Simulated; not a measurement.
# LaFe₂Ge₂: which moments are parallel?

LaFe₂Ge₂, tetragonal, space group I4/mmm (No. 139). Collinear spins, PBEsol. Red arrows stand for moments up, blue ones for moments down; the arrows' direction in space is only a way to draw them. Other atoms are drawn small. Thin lines mark a cell that repeats in the calculation.

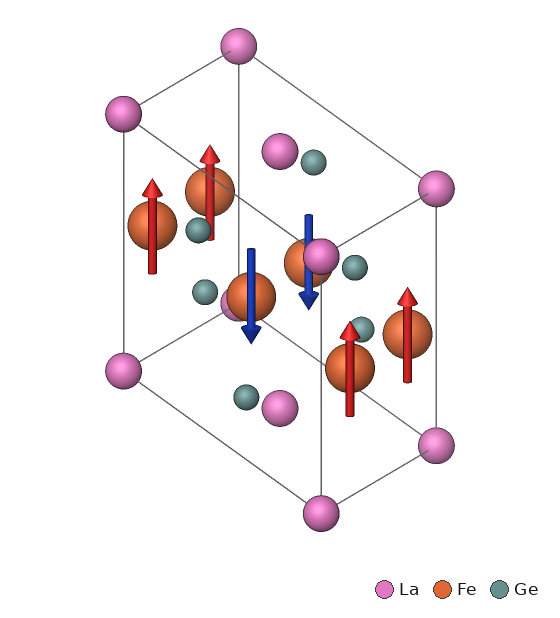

The Fe atoms carry 2.13 μB each, as the program attributes them to the atoms. Counted once each, as many moments point up as down, so the order is antiferromagnetic; the picture shows some atoms more than once. Seen from any one Fe atom, of the 4 Fe at 2.89 Å, 2 are parallel and 2 antiparallel; all four Fe at 4.08 Å are antiparallel; both Fe at 5.48 Å are antiparallel. One run doesn't tell whether another order has a lower energy.

The run (SCF and magnetic anisotropy, from a saved state, PBEsol, spin-polarised, LaFe2Ge2, 10 atoms, k-mesh 14×14×7, cutoff 420 eV) took 13 min on 4 threads of Arm Neoverse V1, shared host. The earlier runs whose files it reads are not counted.
